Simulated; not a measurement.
**Single-point calculation, with input and output: C$_{2}$H$_{6}$MgSe**

The run: single-point calculation of C$_{2}$H$_{6}$MgSe (MgMe(SeMe)). Method and program: RKS r2SCAN0-D4/def2-TZVP.

The geometry comes from this level: PBE0-D4/def2-SVP.

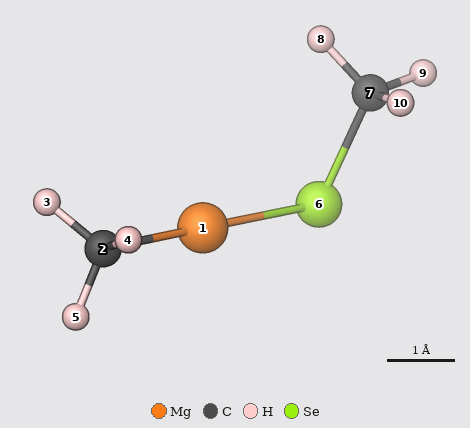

Figure 1. The structure (ball-and-stick view, seen at a tilt; atoms are numbered from 1 in the order of the input). Sticks mark near contacts.

**Summary**

- outcome: converged
- total energy: −72964.8258 eV
- mean-field energy: −72964.7791 eV
- dispersion energy: −0.0467 eV
- SCF solution under orbital rotations: stable
- HOMO: −6.29 eV
- LUMO: −0.70 eV
- hardware: 4 threads of Arm Neoverse V2, 23 GiB of memory available, shared host
- wall time: 3.6 s (CPU time 13 s)
- peak memory: 0.46 GiB

**Input**
```yaml
crystal:
  periodic: [false, false, false]
  atoms:
    - {symbol: Mg, position_ang: [0.251920, -0.921410, 0.189862]}
    - {symbol: C, position_ang: [0.492594, -1.390404, 2.210409]}
    - {symbol: H, position_ang: [-0.475938, -1.461788, 2.733919]}
    - {symbol: H, position_ang: [1.094177, -0.631459, 2.739071]}
    - {symbol: H, position_ang: [1.005024, -2.358763, 2.342388]}
    - {symbol: Se, position_ang: [-0.027284, -0.387522, -2.177187]}
    - {symbol: C, position_ang: [-0.513749, 1.515934, -2.011004]}
    - {symbol: H, position_ang: [-1.424513, 1.652336, -1.413700]}
    - {symbol: H, position_ang: [-0.709993, 1.877094, -3.029080]}
    - {symbol: H, position_ang: [0.307771, 2.105983, -1.584669]}
basis:
  gaussian: {orbitals: def2-TZVP, initial_orbitals: start.molden}
hamiltonian: {xc: {name: r2SCAN0}, dispersion: d4}
scf: {omitted_lower_state_checks: [starts]}
output: {orbitals: {seedname: orbitals}}
```

Run as:
```bash
dft run in.yaml --threads 4 --pin off --events-out ev --progress --plain --max-ram 3916MiB
```

**The program's output**
```
Functional definition: r2SCAN0
  name "r2SCAN0"
  cite "Bursch, Neugebauer, Ehlert & Grimme, J. Chem. Phys. 156, 134105 (2022) doi:10.1063/5.0086040"
  cite "Furness, Kaplan, Ning, Perdew & Sun, J. Phys. Chem. Lett. 11, 8208 (2020) doi:10.1021/acs.jpclett.0c02405"
  cite "Furness, Kaplan, Ning, Perdew & Sun, J. Phys. Chem. Lett. 11, 9248 (2020) doi:10.1021/acs.jpclett.0c03077"
  parent r2scan
  parameter a = 0.25
  parameter k0 = 0.174
  parameter k1 = 0.065
  parameter a1 = 4.9479
  exchange = (1 - a)*r2scan_x(k0 = k0, k1 = k1, a1 = a1) + a*exact_x
  correlation = r2scan_c
these checks for a lower state are left out or cut short: starts
1324 factors; their error is unknown
mean field evaluation 1: about -72964.3225 eV, gradient 6.9e0 eV
mean field evaluation 2: about -72964.3523 eV, gradient 4.6e-2 eV
mean field evaluation 4: about -72964.7791 eV, gradient 2.6e-4 eV
mean field -72964.77908795 eV, -2681.4061741786 hartree, gradient 1.2e-5 eV, S^2 0.000000; 0 other end points of the search recorded, 0 dependent functions left out
reference -72964.77909982 eV, -2681.4061746150 hartree; 32, 32 occupied and 146, 146 virtual orbitals, 1324 factors
Total energy: -72964.82577389 eV, -2681.4078898552 hartree
Checks for a lower state left out: starts
```

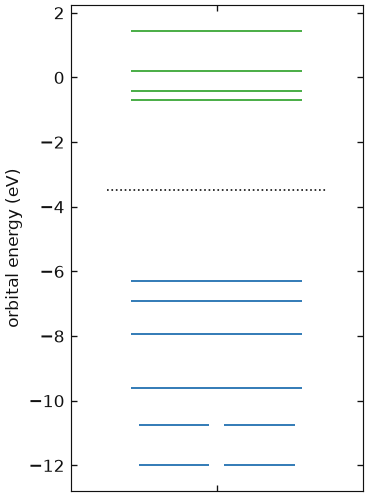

Figure 2. Orbital energies near the frontier; the dotted line parts filled from empty levels, and levels within 0.02 eV of each other stand side by side. Highest filled −6.29 eV, lowest empty −0.70 eV, 5.59 eV apart.
